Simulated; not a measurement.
# The band structure of AgCl

Chlorargyrite (AgCl) (space group Fm3̄m, No. 225); a = 5.549 Å. The plot shows bands calculated with the LDA functional (a plane-wave cutoff of 420 eV and 8 × 8 × 8 k-points). Dots are the computed points. Zero is the top of the valence band.

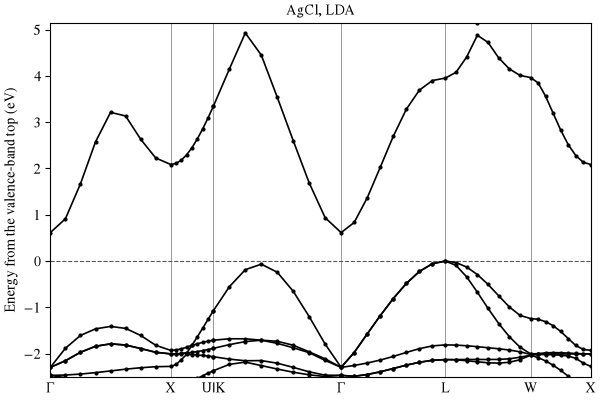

Along this path the valence-band top lies at L and the conduction-band bottom at Γ. That makes an indirect gap of 0.61 eV. Vertical transitions start at 2.73 eV, between Γ and K (about 12 % of the way from Γ). Gaps from LDA tend to fall short of measured ones, often by a third or more. The run leaves out spin–orbit coupling, which splits some of these bands by up to a few tenths of an eV.

| point | highest filled (eV) | lowest empty (eV) | difference (eV) |
| --- | --- | --- | --- |
| Γ | −2.30 | 0.61 | 2.91 |
| X | −1.93 | 2.09 | 4.02 |
| U | −1.07 | 3.34 | 4.42 |
| K | −1.07 | 3.34 | 4.42 |
| L | 0.00 | 3.95 | 3.95 |
| W | −1.24 | 3.96 | 5.21 |

Wall times of the underlying runs (LDA, AgCl, 2 atoms, k-mesh 8×8×8, cutoff 420 eV), all on 4 threads of Intel Xeon 6975P-C (Granite Rapids), shared host:

| run | dense mesh | wall time |
| --- | --- | --- |
| SCF | – | 0.87 s |
| SCF, dense-mesh levels and bands, from a saved state | 18×18×18 | 1.6 s |
